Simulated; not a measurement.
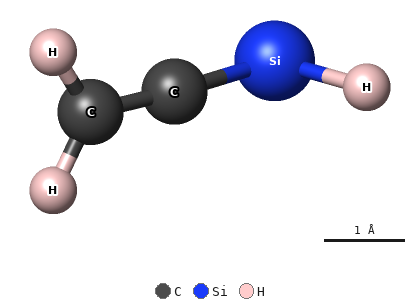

Fig. 1: The structure (ball-and-stick view, seen at a tilt). Bond lengths as drawn: C–C 1.32 Å, C–H 1.10 Å, C–Si 1.73 Å and H–Si 1.55 Å.

**C₂H₃Si (charge −1): single-point calculation**

- system: C₂H₃Si, charge −1
- method: RKS r2SCAN-D4/def2-TZVPPD

The geometry comes from this level: PBE0-D4/def2-TZVPD.

### The program's output
```
Functional definition: r2SCAN
  name "r2SCAN"
  cite "Furness, Kaplan, Ning, Perdew & Sun, J. Phys. Chem. Lett. 11, 8208 (2020) doi:10.1021/acs.jpclett.0c02405"
  cite "Furness, Kaplan, Ning, Perdew & Sun, J. Phys. Chem. Lett. 11, 9248 (2020) doi:10.1021/acs.jpclett.0c03077"
  parent r2scan
  parameter k0 = 0.174
  parameter k1 = 0.065
  parameter a1 = 4.9479
  exchange = r2scan_x(k0 = k0, k1 = k1, a1 = a1)
  correlation = r2scan_c
830 factors; their error is unknown
mean field evaluation 1: about -9994.7394 eV, gradient 3.3e1 eV
mean field evaluation 2: about -9983.4319 eV, gradient 6.5e1 eV
mean field evaluation 4: about -9997.5777 eV, gradient 3.4e0 eV
mean field evaluation 8: about -9997.5842 eV, gradient 4.4e-1 eV
mean field evaluation 16: about -9997.5845 eV, gradient 3.5e-5 eV
mean field -9997.58446153 eV, -367.4044523550 hartree, gradient 6.2e-6 eV, S^2 0.000000; 0 other end points of the search recorded, 0 dependent functions left out
reference -9997.58447488 eV, -367.4044528457 hartree; 15, 15 occupied and 158, 158 virtual orbitals, 830 factors
Total energy: -9997.61562872 eV, -367.4055977280 hartree
```

This output came from the following input.

### Input
```yaml
crystal:
  periodic: [false, false, false]
  atoms:
    - {symbol: C, position_ang: [-0.344217, -1.717984, -0.159165]}
    - {symbol: C, position_ang: [-0.195310, -0.411488, -0.035654]}
    - {symbol: Si, position_ang: [-0.042453, 1.316315, -0.064251]}
    - {symbol: H, position_ang: [-1.303095, -2.223402, -0.000036]}
    - {symbol: H, position_ang: [0.484195, -2.387741, -0.414846]}
    - {symbol: H, position_ang: [0.318460, 1.456233, 1.432717]}
basis:
  gaussian: {orbitals: "def2-TZVPPD.json"}
total_charge: -1
hamiltonian: {xc: r2scan, dispersion: d4}
```

Run as:
```bash
dft run in.yaml --threads 2 --pin off --events-out ev --progress --plain --max-ram 4352MiB
```

### Summary

```tsv
quantity	value
outcome	converged
total energy	−9997.6156 eV
mean-field energy	−9997.5845 eV
dispersion energy	−0.0312 eV
SCF solution under orbital rotations	stable
hardware	2 threads of Intel Xeon @ 2.50GHz, 11 GiB of memory available, shared host
wall time	2.7 s (CPU time 4.8 s)
peak memory	0.37 GiB
```
